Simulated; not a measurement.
## ZnO (P6_3mc): Li_i (void), q = 0

Wanted: the geometry of Li_i (void) at charge 0 in ZnO (P6_3mc), and the states that it brings. We take a cell of 72 host atoms with 1 Li put in.

Main program and level: unnamed code; plane-wave PAW DFT, r2SCAN; relaxation and single points of a defect supercell.

### 1. The starting structure

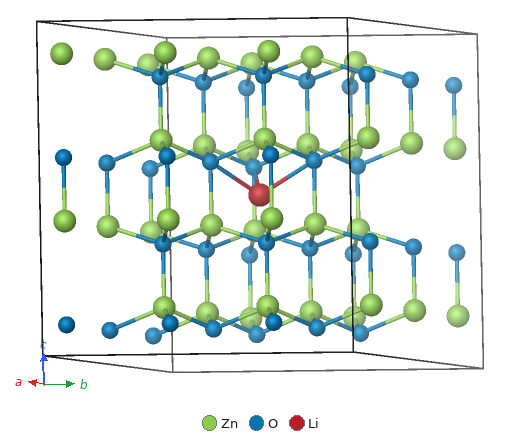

The starting structure, seen slightly off an axis (zinc green, oxygen blue, lithium red). Bonds to atoms that aren't drawn are left out.

The cell holds 73 atoms: 36 Zn, 36 O and 1 Li. Its edges and angles: a = 9.705 Å, b = 9.705 Å, c = 10.424 Å, α = 90.0°, β = 90.0°, γ = 120.0°. It derives from ZnO (space group P6_3mc). Nearest the centre at fractional (0.667, 0.667, 0.095): Li73 at 0.00 Å, O68 at 2.11 Å, O60 at 2.11 Å, Zn66 at 2.11 Å, O36 at 2.11 Å, Zn58 at 2.11 Å, Zn34 at 2.11 Å, Zn65 at 2.47 Å.

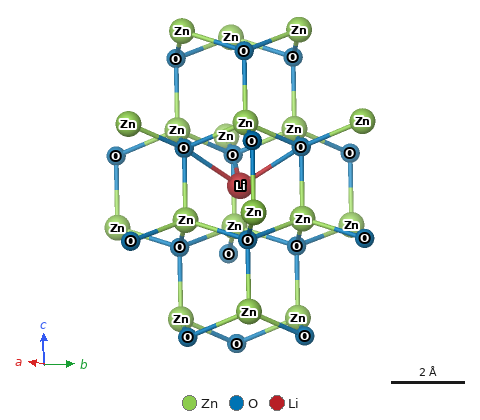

The atoms within 5 Å of the centre.

Structure file:

```xyz
73
Lattice="9.7047 0.0000 0.0000 -4.8523 8.4045 0.0000 0.0000 0.0000 10.4244" Properties=species:S:1:pos:R:3 pbc="T T T"
Zn    1.6174    0.9338    2.6083
Zn    0.0000    1.8677    0.0022
O     1.6174    0.9338    4.5862
O     0.0000    1.8677    1.9801
Zn    1.6174    0.9338    7.8205
Zn    0.0000    1.8677    5.2144
O     1.6174    0.9338    9.7984
O     0.0000    1.8677    7.1923
Zn    0.0000    3.7353    2.6083
Zn   -1.6174    4.6692    0.0022
O     0.0000    3.7353    4.5862
O    -1.6174    4.6692    1.9801
Zn    0.0000    3.7353    7.8205
Zn   -1.6174    4.6692    5.2144
O     0.0000    3.7353    9.7984
O    -1.6174    4.6692    7.1923
Zn   -1.6174    6.5368    2.6083
Zn   -3.2349    7.4707    0.0022
O    -1.6174    6.5368    4.5862
O    -3.2349    7.4707    1.9801
Zn   -1.6174    6.5368    7.8205
Zn   -3.2349    7.4707    5.2144
O    -1.6174    6.5368    9.7984
O    -3.2349    7.4707    7.1923
Zn    4.8523    0.9338    2.6083
Zn    3.2349    1.8677    0.0022
O     4.8523    0.9338    4.5862
O     3.2349    1.8677    1.9801
Zn    4.8523    0.9338    7.8205
Zn    3.2349    1.8677    5.2144
O     4.8523    0.9338    9.7984
O     3.2349    1.8677    7.1923
Zn    3.2349    3.7353    2.6083
Zn    1.6174    4.6692    0.0022
O     3.2349    3.7353    4.5862
O     1.6174    4.6692    1.9801
Zn    3.2349    3.7353    7.8205
Zn    1.6174    4.6692    5.2144
O     3.2349    3.7353    9.7984
O     1.6174    4.6692    7.1923
Zn    1.6174    6.5368    2.6083
Zn    0.0000    7.4707    0.0022
O     1.6174    6.5368    4.5862
O     0.0000    7.4707    1.9801
Zn    1.6174    6.5368    7.8205
Zn    0.0000    7.4707    5.2144
O     1.6174    6.5368    9.7984
O     0.0000    7.4707    7.1923
Zn    8.0872    0.9338    2.6083
Zn    6.4698    1.8677    0.0022
O     8.0872    0.9338    4.5862
O     6.4698    1.8677    1.9801
Zn    8.0872    0.9338    7.8205
Zn    6.4698    1.8677    5.2144
O     8.0872    0.9338    9.7984
O     6.4698    1.8677    7.1923
Zn    6.4698    3.7353    2.6083
Zn    4.8523    4.6692    0.0022
O     6.4698    3.7353    4.5862
O     4.8523    4.6692    1.9801
Zn    6.4698    3.7353    7.8205
Zn    4.8523    4.6692    5.2144
O     6.4698    3.7353    9.7984
O     4.8523    4.6692    7.1923
Zn    4.8523    6.5368    2.6083
Zn    3.2349    7.4707    0.0022
O     4.8523    6.5368    4.5862
O     3.2349    7.4707    1.9801
Zn    4.8523    6.5368    7.8205
Zn    3.2349    7.4707    5.2144
O     4.8523    6.5368    9.7984
O     3.2349    7.4707    7.1923
Li    3.2349    5.6030    0.9911
```

The host's dielectric constants go in as inputs: (5.30, 5.30, 5.34) for the electrons alone, (10.07, 10.07, 10.93) with the ions, from a response run on this crystal (DFPT, PBEsol) at that run's own cell.

The cell's shortest repeat is 9.7 Å.

The total moment is held at 1 μB.

### 2. Relaxing the atoms, r2SCAN

Each atom starts 0.05 Å or so off its site in a random direction: a symmetric start keeps its symmetry, and would miss off-centre moves and Jahn–Teller distortions. Forces are taken at one point at (¼, ¼, ¼). The electron count is odd, so at least one spin is unpaired; this run locks the moment at 1 μB.

q0_M1.relax/input.yaml

```yaml
crystal:
  lattice:
    - [3.23489549, 0.0, 0.0]
    - [-1.61744775, 2.80150168, 0.0]
    - [0.0, 0.0, 5.2122085]
  atoms:
    - { symbol: Zn, position: [0.66666667, 0.33333333, 0.50041752] }
    - { symbol: Zn, position: [0.33333333, 0.66666667, 0.00041752] }
    - { symbol: O, position: [0.66666667, 0.33333333, 0.87989248] }
    - { symbol: O, position: [0.33333333, 0.66666667, 0.37989248] }
  supercell: [3, 3, 2]
  defects:
    - { interstitial: { symbol: Li, position: [0.666667, 0.666667, 0.095078] } }
basis:
  ecutwfc: 500
  xc_grid: 2
hamiltonian:
  xc: r2scan
  pseudopotentials: { kind: paw, paw: { folder: soft_1 } }
kpoints:
  mp_grid: { grid: [1, 1, 1], shift: [0.25, 0.25, 0.25] }
magnetization:
  spin_polarized: true
  initial_magnetization: 1
  spin_locking: { lock_magnetization: hard }
scf:
  occupations: { method: fixed }
  max_iter: 80
output:
  forces: true
  charged_corrections: { epsilon: [5.3, 5.3, 5.34], static_epsilon: [10.07, 10.07, 10.93] }
relax:
  f_tol: 0.02
  max_steps: 80
  random_displacement: { amplitude: 0.05, seed: 3991 }
checkpoint:
  write: "../q0_M1.relax.run"
  compress: false
  write_wavefunctions: true
  write_every: 100000
```

Launch:

```sh
$ dft run input.yaml --threads 4 --pin off --max-ram 15073MiB --backend cpu --events-out ev --progress --plain --runs-dir out
```

Numbers of over 12 decimals in the logs are rounded to 6 here.

Log:

```text
[... repeated set-up lines and file paths are left out, and long positions are rounded to six places ...]
Warning: This run holds its total moment fixed (magnetization.spin_locking.lock_magnetization: hard) and mixes its density by anderson or broyden (scf.mixing.algorithm, typed or taken by auto). [...]
Engine: dft, aarch64-unknown-linux-gnu
Pseudopotentials: kind: paw
Pseudopotential: Zn, paw, valence charge 12, recommended cutoff 500 eV (meta_gga), soft_1/Zn.paw
Pseudopotential: O, paw, valence charge 6, recommended cutoff 500 eV (meta_gga), soft_1/O.paw
Pseudopotential: Li, paw, valence charge 3, recommended cutoff 500 eV (meta_gga), soft_1/Li.paw
Functional definition: r2SCAN
  parameter k0 = 0.174
  parameter k1 = 0.065
  parameter a1 = 4.9479
  exchange = r2scan_x(k0 = k0, k1 = k1, a1 = a1)
  correlation = r2scan_c
Crystal: 73 atoms, lattice volume = 850.248 Å³
Basis set: ecut = 500 eV, 21561 PW (Γ), exchange–correlation on 144×144×160 points (8 copies of the dense FFT grid, shifted against one another)
Bands: 399, of which v1, the nominal top of the filled ones, is band 326 counted from 1 (325 counted from 0)
Symmetry: 1 space group operations
k-points: 1
Non-local potential: Zn, projectors of the file, l = 0: 2, l = 1: 2, l = 2: 3, l = 3: 1
Non-local potential: O, projectors of the file, l = 0: 2, l = 1: 2, l = 2: 1
Non-local potential: Li, projectors of the file, l = 0: 3, l = 1: 2, l = 2: 1
PAW form: soft (Blöchl's): semilocal exchange-correlation on the pseudo side does not see the compensation charge
PAW frozen core: Zn, regenerated for the run's functional (the file was generated under x = pbe(κ = 0.804, μ = 0.219515), c = pbe(β = 0.066725))
PAW frozen core: O, regenerated for the run's functional (the file was generated under x = pbe(κ = 0.804, μ = 0.219515), c = pbe(β = 0.066725))
PAW one-centre angular grid: Zn, 590 points (default); XC on 160 Gauss nodes
PAW one-centre angular grid: O, 302 points (default); XC on 160 Gauss nodes
PAW one-centre angular grid: Li, 302 points (default); XC on 295 of its mesh's 2161 points in the sphere
Initial density: superposition of atomic densities (chi_scale 0.1, normalization cell, long waves kept (reshape's long-wave potential 0.18 eV rms))
Starting moments: Σ|m| = 1 μB on 73 of 73 sites
Initial wavefunctions: pseudopotential atomic-orbital guess
Functional: x = r2scan, c = r2scan; τ floored in thin density (d = 2e-4 eV/Å³)
SCF iter   1: F=—  HF=-140438.925832 eV  |F-HF|=—  |Δ(HF+E_count)|=         —  Δρ=6.36e-2 (↑6.12e-2 ↓6.36e-2)  dr2=7.02e1  dr2_τ=3.74e-1  dr2_m=1.59e-2  M=1.000 μB ∫|m|=1.000 μB  β_m=1.20  ethr=3.10e-3  ⟨swp⟩=5.0  Hψ=2912  notcnv=0  defer=142
preconditioner: auto → Resta (q_TF=auto, 2.610 Å⁻¹)  ε∞=5.7  [insulator: Δε(μ)=0.831 eV  Ē_g=14.936 eV  n_scr=242 (ndim 8)  ℏωp=32.4 eV  f_vac=0.000  ε∞_Penn≈5.7]
spin=Collinear: Resta preconditioning applied to the charge; magnetization (m = ρ↑ − ρ↓) channel mixes plain (no charge-response kernel on spin).
SCF iter   2: F=—  HF=-140423.505266 eV  |F-HF|=—  |Δ(HF+E_count)|=    1.54e1  Δρ=3.31e-2 (↑3.31e-2 ↓3.28e-2)  dr2=2.26e1  dr2_τ=8.80e-2  dr2_m=3.63e-4  M=1.000 μB ∫|m|=1.033 μB  β_m=1.20  ethr=3.10e-3  ⟨swp⟩=2.0  Hψ=1454  notcnv=0  defer=140  κ⁻¹=1.0e0(r=1)
SCF iter   3: F=—  HF=-140420.794925 eV  |F-HF|=—  |Δ(HF+E_count)|=    2.71e0  Δρ=8.70e-3 (↑8.61e-3 ↓8.70e-3)  dr2=2.74e0  dr2_τ=1.40e-2  dr2_m=9.66e-4  M=1.000 μB ∫|m|=1.050 μB  β_m=1.20  ethr=3.10e-3  ⟨swp⟩=2.0  Hψ=1259  notcnv=0  defer=140  κ⁻¹=1.4e-2(r=2)
SCF iter   4: F=—  HF=-140420.339320 eV  |F-HF|=—  |Δ(HF+E_count)|=   4.56e-1  Δρ=4.26e-3 (↑4.01e-3 ↓4.26e-3)  dr2=4.49e-1  dr2_τ=5.84e-3  dr2_m=1.60e-3  M=1.000 μB ∫|m|=1.047 μB  β_m=1.20  ethr=4.21e-4  ⟨swp⟩=2.0  Hψ=1348  notcnv=0  defer=142  κ⁻¹=7.4e-3(r=3)
SCF iter   5: F=—  HF=-140420.672952 eV  |F-HF|=—  |Δ(HF+E_count)|=   3.34e-1  Δρ=3.79e-3 (↑3.79e-3 ↓3.66e-3)  dr2=2.01e-1  dr2_τ=1.45e-3  dr2_m=8.55e-5  M=1.000 μB ∫|m|=1.050 μB  β_m=1.20  ethr=6.89e-5  ⟨swp⟩=3.0  Hψ=1246  notcnv=0  defer=143  κ⁻¹=6.5e-4(r=4)
SCF iter   6: F=—  HF=-140420.737580 eV  |F-HF|=—  |Δ(HF+E_count)|=   6.46e-2  Δρ=8.60e-4 (↑5.84e-4 ↓8.60e-4)  dr2=1.60e-2  dr2_τ=1.74e-4  dr2_m=5.48e-4  M=1.000 μB ∫|m|=1.050 μB  β_m=1.20  ethr=3.08e-5  ⟨swp⟩=4.0  Hψ=1319  notcnv=0  defer=143  κ⁻¹=2.1e-4(r=5)
SCF iter   7: F=—  HF=-140420.726734 eV  |F-HF|=—  |Δ(HF+E_count)|=   1.08e-2  Δρ=4.87e-4 (↑4.87e-4 ↓4.87e-4)  dr2=4.05e-3  dr2_τ=4.04e-5  dr2_m=1.20e-5  M=1.000 μB ∫|m|=1.049 μB  β_m=1.20  ethr=2.45e-6  ⟨swp⟩=2.0  Hψ=1243  notcnv=0  defer=143  κ⁻¹=3.2e-5(r=6)
SCF iter   8: F=—  HF=-140420.733848 eV  |F-HF|=—  |Δ(HF+E_count)|=   7.11e-3  Δρ=3.50e-4 (↑3.50e-4 ↓3.27e-4)  dr2=1.14e-3  dr2_τ=1.29e-5  dr2_m=4.73e-6  M=1.000 μB ∫|m|=1.049 μB  β_m=1.20  ethr=6.23e-7  ⟨swp⟩=2.0  Hψ=1379  notcnv=0  defer=143  κ⁻¹=1.2e-5(r=7)
SCF iter   9: F=—  HF=-140420.742875 eV  |F-HF|=—  |Δ(HF+E_count)|=   9.03e-3  Δρ=3.36e-4 (↑3.36e-4 ↓3.29e-4)  dr2=1.85e-3  dr2_τ=4.58e-6  dr2_m=3.60e-7  M=1.000 μB ∫|m|=1.048 μB  β_m=1.20  ethr=1.75e-7  ⟨swp⟩=2.0  Hψ=1421  notcnv=0  defer=143  κ⁻¹=1.1e-6(r=8)
SCF iter  10: F=—  HF=-140420.741954 eV  |F-HF|=—  |Δ(HF+E_count)|=   9.22e-4  Δρ=1.96e-4 (↑1.96e-4 ↓1.92e-4)  dr2=7.18e-4  dr2_τ=1.76e-6  dr2_m=3.04e-8  M=1.000 μB ∫|m|=1.048 μB  β_m=1.20  ethr=1.75e-7  ⟨swp⟩=1.0  Hψ=662  notcnv=0  defer=143  κ⁻¹=1.7e-7(r=8)
SCF iter  11: F=—  HF=-140420.741381 eV  |F-HF|=—  |Δ(HF+E_count)|=   5.73e-4  Δρ=9.90e-5 (↑9.90e-5 ↓9.18e-5)  dr2=1.83e-4  dr2_τ=5.35e-7  dr2_m=4.10e-7  M=1.000 μB ∫|m|=1.048 μB  β_m=1.20  ethr=1.10e-7  ⟨swp⟩=2.0  Hψ=1232  notcnv=0  defer=143  κ⁻¹=1.5e-6(r=8)
SCF iter  12: F=—  HF=-140420.741184 eV  |F-HF|=—  |Δ(HF+E_count)|=   1.98e-4  Δρ=1.26e-5 (↑1.26e-5 ↓1.19e-5)  dr2=3.00e-6  dr2_τ=3.90e-8  dr2_m=3.54e-8  M=1.000 μB ∫|m|=1.048 μB  β_m=1.20  ethr=2.82e-8  ⟨swp⟩=2.0  Hψ=1208  notcnv=0  defer=143  κ⁻¹=3.1e-6(r=8)
SCF iter  13: F=-140420.741184 eV  HF=-140420.741183 eV  |F-HF|=1.66e-6  |Δ(HF+E_count)|=   9.11e-7  Δρ=7.50e-6 (↑7.33e-6 ↓7.50e-6)  dr2=7.40e-7  dr2_τ=1.63e-8  dr2_m=1.66e-9  M=1.000 μB ∫|m|=1.048 μB  ethr=4.60e-10  ⟨swp⟩=3.0  Hψ=2042  notcnv=0
SCF 1 converged in 13 iterations: F = -140420.741184 eV  dr2 = 7.40e-7
  greatest PAW one-centre occupation: 0.999 electrons in one spin orbital (limit 2), on the Li atom at site 72 (counted from 0), in its partial waves of l = 0
relax step   1: F+E_penalty+E_count = -140420.74118445 eV  Δ(F+E_penalty+E_count) = +0.000e0 eV  max|allowed force component| = 2.639e0 eV/Å  Δτ_max = 0.0000 Å  (13 SCF iters, dr2 threshold 1.00e-5 eV, accepted)
[...]
relax step   4: F+E_penalty+E_count = -140422.88393714 eV  Δ(F+E_penalty+E_count) = -1.749e-2 eV  max|allowed force component| = 3.146e-2 eV/Å  Δτ_max = 0.0595 Å  (8 SCF iters, dr2 threshold 2.89e-6 eV, accepted)
relax step   5: F+E_penalty+E_count = -140422.88313481 eV  Δ(F+E_penalty+E_count) = +8.023e-4 eV  max|allowed force component| = 5.632e-2 eV/Å  Δτ_max = 0.0111 Å  (9 SCF iters, rejected (line search))
SCF iter   1: F=—  HF=-140422.882940 eV  |F-HF|=—  |Δ(HF+E_count)|=         —  Δρ=2.46e-4 (↑2.35e-4 ↓2.46e-4)  dr2=8.78e-4  dr2_τ=2.22e-3  dr2_m=1.43e-6  M=1.000 μB ∫|m|=1.045 μB  β_m=1.20  ethr=1.49e-6  ⟨swp⟩=5.0  Hψ=1804  notcnv=0  defer=143
SCF iter   2: F=—  HF=-140422.883768 eV  |F-HF|=—  |Δ(HF+E_count)|=   8.28e-4  Δρ=1.67e-4 (↑1.67e-4 ↓1.65e-4)  dr2=3.62e-4  dr2_τ=3.35e-6  dr2_m=6.08e-8  M=1.000 μB ∫|m|=1.045 μB  β_m=1.20  ethr=1.35e-7  ⟨swp⟩=2.0  Hψ=1525  notcnv=0  defer=143  κ⁻¹=1.0e0(r=1)
SCF iter   3: F=—  HF=-140422.883734 eV  |F-HF|=—  |Δ(HF+E_count)|=   3.42e-5  Δρ=9.79e-5 (↑9.60e-5 ↓9.79e-5)  dr2=1.26e-4  dr2_τ=1.24e-6  dr2_m=4.25e-8  M=1.000 μB ∫|m|=1.045 μB  β_m=1.20  ethr=5.56e-8  ⟨swp⟩=1.0  Hψ=662  notcnv=0  defer=136  κ⁻¹=2.6e-2(r=2)
SCF iter   4: F=—  HF=-140422.883747 eV  |F-HF|=—  |Δ(HF+E_count)|=   1.27e-5  Δρ=1.23e-5 (↑1.23e-5 ↓1.19e-5)  dr2=5.59e-6  dr2_τ=4.45e-8  dr2_m=2.44e-8  M=1.000 μB ∫|m|=1.045 μB  β_m=1.20  ethr=1.93e-8  ⟨swp⟩=2.0  Hψ=1284  notcnv=0  defer=136  κ⁻¹=9.3e-4(r=3)
SCF iter   5: F=—  HF=-140422.884438 eV  |F-HF|=—  |Δ(HF+E_count)|=   6.91e-4  Δρ=8.13e-6 (↑8.12e-6 ↓8.13e-6)  dr2=3.11e-6  dr2_τ=1.86e-8  dr2_m=3.64e-9  M=1.000 μB ∫|m|=1.045 μB  β_m=1.20  ethr=8.59e-10  ⟨swp⟩=1.5  Hψ=663  notcnv=0  defer=136  κ⁻¹=2.4e-4(r=4)
SCF iter   6: F=—  HF=-140422.884439 eV  |F-HF|=—  |Δ(HF+E_count)|=   6.75e-7  Δρ=3.88e-6 (↑3.69e-6 ↓3.88e-6)  dr2=8.05e-7  dr2_τ=3.97e-9  dr2_m=7.68e-9  M=1.000 μB ∫|m|=1.045 μB  β_m=1.20  ethr=4.77e-10  ⟨swp⟩=2.0  Hψ=1233  notcnv=0  defer=136  κ⁻¹=6.6e-5(r=5)
SCF iter   7: F=—  HF=-140422.884438 eV  |F-HF|=—  |Δ(HF+E_count)|=   1.05e-7  Δρ=1.66e-6 (↑1.66e-6 ↓1.65e-6)  dr2=6.36e-8  dr2_τ=6.66e-10  dr2_m=2.00e-9  M=1.000 μB ∫|m|=1.045 μB  β_m=1.20  ethr=1.54e-11  ⟨swp⟩=2.0  Hψ=2695  notcnv=0  κ⁻¹=2.3e-5(r=6)
SCF iter   8: F=-140422.884439 eV  HF=-140422.884438 eV  |F-HF|=4.39e-8  |Δ(HF+E_count)|=   2.54e-8  Δρ=1.17e-6 (↑1.17e-6 ↓1.17e-6)  dr2=2.44e-8  dr2_τ=2.17e-10  dr2_m=3.23e-11  M=1.000 μB ∫|m|=1.045 μB  ethr=9.77e-12  ⟨swp⟩=3.0  Hψ=1971  notcnv=0
SCF 6 converged in 8 iterations: F = -140422.884439 eV  dr2 = 2.44e-8
relax step   6: F+E_penalty+E_count = -140422.88443850 eV  Δ(F+E_penalty+E_count) = -5.014e-4 eV  max|allowed force component| = 3.429e-3 eV/Å  Δτ_max = 0.0042 Å  (8 SCF iters, accepted)
NSCF: frozen V_eff on 1 k-points
the band table was solved once a step of the walk had ended and its energy, with any forces and stress, was formed, with the checks that follow a solve (3123 applications of the Hamiltonian). They found nothing against the state; [...]
iter 1 solved again at ethr=3.74e-12 eV; its pass at ethr=3.10e-3 eV (dr2=2.44e-8 eV) is discarded
SCF iter   1: F=—  HF=-140422.884438 eV  |F-HF|=—  |Δ(HF+E_count)|=         —  Δρ=1.17e-6 (↑1.17e-6 ↓1.17e-6)  dr2=2.44e-8  dr2_τ=2.16e-10  dr2_m=3.26e-11  M=1.000 μB ∫|m|=1.045 μB  β_m=1.20  ethr=3.74e-12  ⟨swp⟩=3.0  Hψ=2968  notcnv=0
SCF iter   2: F=-140422.884439 eV  HF=-140422.884438 eV  |F-HF|=2.26e-8  |Δ(HF+E_count)|=   2.42e-8  Δρ=8.92e-7 (↑8.90e-7 ↓8.92e-7)  dr2=1.57e-8  dr2_τ=1.18e-10  dr2_m=1.30e-12  M=1.000 μB ∫|m|=1.045 μB  ethr=3.74e-12  ⟨swp⟩=2.0  Hψ=1457  notcnv=0
SCF 7 converged in 2 iterations: F = -140422.884439 eV  dr2 = 1.57e-8
NSCF: frozen V_eff on 1 k-points
the band table was solved once a step of the walk had ended and its energy, with any forces and stress, was formed, with the checks that follow a solve (2242 applications of the Hamiltonian). They found nothing against the state; [...]
SCF converged after 2 iterations
Stability not checked: this state was not tested for a lower state beside it, because the mixer in use, unlike msr1, does not test its closes by its own steps (another_mixer; see scf.mixing.algorithm and scf.lower_state_search)
Magnetization: 1.0000 μB (326.0000 up, 325.0000 down)
Absolute magnetization: 1.0585 μB (∫|ρ↑−ρ↓|, with the PAW one-centre terms)
Spin contamination: 0.0002 ħ² per cell (⟨S²⟩ above its minimum at these occupations)
Per-site moments (μB) at R_I (Å): [(0.00187465, 0.810855), (0.00180477, 0.808353), (0.010815, 0.811998), [... 70 left out ...]
Free energy (F): -140422.884439 eV
Harris-Foulkes:  -140422.884438 eV  (|F-HF|=2.26e-8)
Internal energy: -140422.884439 eV  (E = F + TS)
E sigma→0 (E₀):  -140422.884439 eV
Fermi energy:    9.538815 (↑ 9.538815, ↓ 6.794354) eV
--- Per-component energies (eV) ---
  E_band       = 828.610479
  E_kinetic    = 11366.446571
  E_local      = -79900.776827  (includes V_loc(G=0)·N_el)
  E_nonlocal   = 31790.025471
  E_hartree    = 30117.746868
  E_xc         = -5058.336103
  E_vxc        = -5505.034489  (∫ρ·V_xc dr)
  E_paw        = -75027.731718  (= ΣΔE_a)
  E_vpaw       = -17481.675025  (= ΣTr[D̂ρ^β])
  E_aug_tail   = 0.011983  (compensation charges beyond the density's cutoff)
  E_vtau       = 324.118462  (kinetic-family band-sum trace: ∫τ·v_τ [+ j·A + Jᵃ·Aᵃ] dr)
  E_ewald      = -53702.546597
  E_core_change = -7.724088  (= ΣΔE_core)
  E_smearing   = -0.000000  (= −TS)
  E_closure    = -0.000000  (closes the sum)
  Σ components = -140422.884439   (vs F -140422.884439, Δ=0.00e0)
--- Forces (eV/Å), atoms counted from 1 ---
  atom   1  Zn     0.00060765    -0.00050126    -0.00185255
  atom   2  Zn    -0.00167910     0.00109176    -0.00016924
  [... 30 atoms left out ...]
  atom  33  Zn    -0.00131097     0.00116637    -0.00252473
  atom  34  Zn    -0.00134167     0.00032454     0.00206647
  [... 1 atom left out ...]
  atom  36  O      0.00136753     0.00015074    -0.00049686
  [... 4 atoms left out ...]
  atom  41  Zn    -0.00131047    -0.00048461    -0.00142305
  [... 16 atoms left out ...]
  atom  58  Zn    -0.00010975     0.00011685     0.00090407
  [... 1 atom left out ...]
  atom  60  O     -0.00086292     0.00019595     0.00036826
  [... 4 atoms left out ...]
  atom  65  Zn     0.00024786     0.00161698    -0.00082577
  atom  66  Zn    -0.00091387    -0.00013299     0.00176956
  [... 1 atom left out ...]
  atom  68  O      0.00097287    -0.00176389     0.00022827
  [... 4 atoms left out ...]
  atom  73  Li     0.00061794    -0.00079681     0.00157833
  max |Σ_I F_I| component: 4.87e-3 eV/Å
--- Band table (eV) ---
  k-point 0 ↑: bands = ["-38.8649", "-12.0659", "-11.9562", "-11.9255", [... 391 left out ...] "17.8044", "17.8466", "17.8782", "18.0385"]
  k-point 0 ↓: bands = ["-38.8607", "-12.0426", "-11.9329", "-11.9022", [... 391 left out ...] "17.8390", "17.8787", "17.9094", "18.0724"]
--- Relaxed structure (6 steps of the walk, 5 accepted, 0 SCFs on fresh bases) ---
  F+E_penalty+E_count = -140422.88443850 eV   max|allowed force component| = 3.429e-3 eV/Å
  atoms:
    - { symbol: Zn, position: [0.221708, 0.111067, 0.250962] }
    - { symbol: Zn, position: [0.111480, 0.221433, 0.000557] }
    [... 30 atoms left out ...]
    - { symbol: Zn, position: [0.549081, 0.432162, 0.259462] }
    - { symbol: Zn, position: [0.429134, 0.548158, -0.009630] }
    [... 1 atom left out ...]
    - { symbol: O, position: [0.454431, 0.560929, 0.186158] }
    [... 4 atoms left out ...]
    - { symbol: Zn, position: [0.549033, 0.783808, 0.259470] }
    [... 16 atoms left out ...]
    - { symbol: Zn, position: [0.784859, 0.548034, -0.009573] }
    [... 1 atom left out ...]
    - { symbol: O, position: [0.772219, 0.560638, 0.186279] }
    [... 4 atoms left out ...]
    - { symbol: Zn, position: [0.900611, 0.783699, 0.259531] }
    - { symbol: Zn, position: [0.784727, 0.903728, -0.009715] }
    [... 1 atom left out ...]
    - { symbol: O, position: [0.771857, 0.878256, 0.186158] }
    [... 4 atoms left out ...]
    - { symbol: Li, position: [0.666421, 0.666524, 0.118674] }
```

It took 8.2 min on 4 threads of Arm Neoverse V1, shared host; peak memory 5.1 GiB; 32 min of CPU time.

(Continued in part 2 of 2.)

[Logs are printed without paths, hosts, clocks, repeated set-up lines and the standing remarks that a program may print on its own settings, such as how far it seeks lower states.]

[Hosts, paths, dates, database ids (printed as entryN), source tags and the programs' standing remarks are cut or masked in the printed files.]

[A defect's name tells the site on which it was built; relaxed atoms can leave that site.]

[For some hosts the program warned that the k-mesh of the response run may be too coarse for force constants and the static dielectric constant; such warnings are not shown here.]
